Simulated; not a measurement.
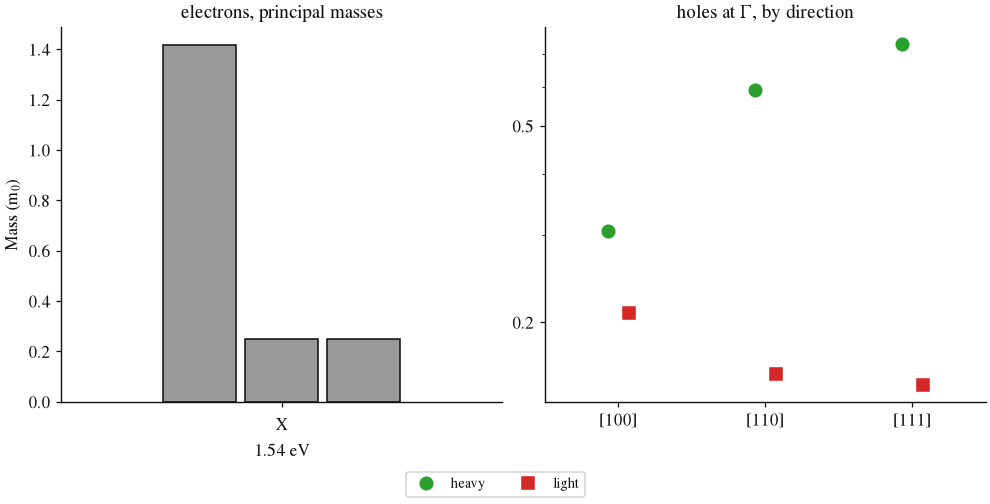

Effective masses at the band extrema of zincblende BeTe, space group F-43m, 2 atoms in the primitive cell, in a cell relaxed beforehand (cubic a = 5.606 Å), in units of the free-electron mass, from finite differences of the levels. Left, the three principal masses of each conduction valley, with its energy above the valence top; right, the masses of the bands that meet at the valence top. Each mass comes from the mean inverse mass of a pair of spin states, which spin-orbit coupling splits away from the extremum where the crystal has no centre of inversion.

Method: PBEsol, all-electron LAPW, spin-orbit coupling, no magnetisation, 8×8×8 k mesh.

Q: What are the masses of the lowest valley?

A: It lies at X, 1.54 eV above the valence top, with one mass of 1.42 and two of 0.248. Its 3 equivalent valleys give a density-of-states mass N^(2/3) (m1 m2 m3)^(1/3) = 0.923, and averaged over them a conductivity mass 3/(1/m1 + 1/m2 + 1/m3) = 0.343.

Q: How do the hole masses depend on direction?

A: Along [100] 0.306 and 0.209; along [110] 0.591 and 0.157; along [111] 0.731 and 0.149. In the Luttinger form that is γ1 = 4.03, γ2 = 0.38 and γ3 = 1.33.

Not shown: a further valence band at Γ, 0.958 eV under the top.

LDA, GGA and most meta-GGA functionals understate gaps. An understated gap makes light masses too light.

Time and hardware: a run of the calculation behind this (2 atoms in its input) took 21 s on one thread of Intel Xeon Platinum 8488C (Sapphire Rapids), with a peak memory of 0.4 GiB. Command: `dft run input.yaml --threads 1 --pin off --max-ram 3072MiB --backend cpu --events-out ev --progress --plain --runs-dir out`. The host was shared, and the program was a development build.
